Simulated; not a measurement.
# BaC₂: crystal structure

BaC₂, tetragonal, space group I4/mmm (No. 139), a = 4.313 Å and c = 7.169 Å. Cell and atoms were relaxed with PBEsol.

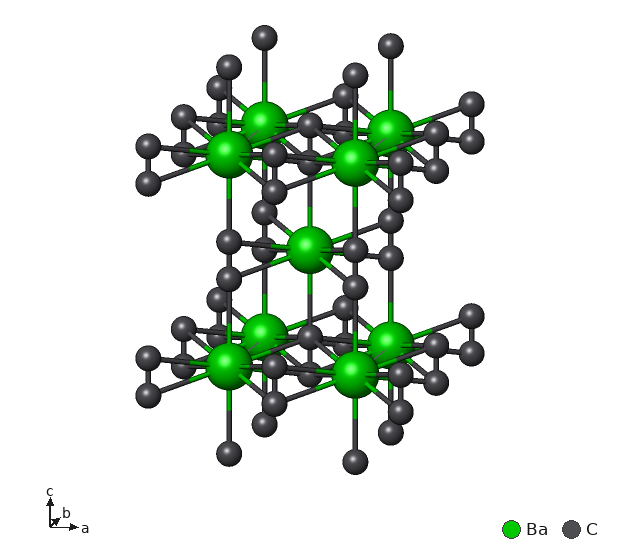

Atoms beyond the cell are drawn where they complete the neighbours of those inside.

Around each Ba lie ten C, two at 2.95 Å and eight at 3.11 Å. Each C is bound to five Ba and one C. Taken together, the bonds run through the whole crystal in three dimensions.

With 2 formula units in a cell of 133.4 Å³ the density is 4.02 g/cm³. Whether BaC₂ takes this structure at room conditions isn't tested here.

The run (cell relaxation, PBEsol, spin-orbit, BaC2, 3 atoms, k-mesh 8×8×8, cutoff 420 eV) took 74 s on 4 threads of Arm Neoverse V1, shared host.
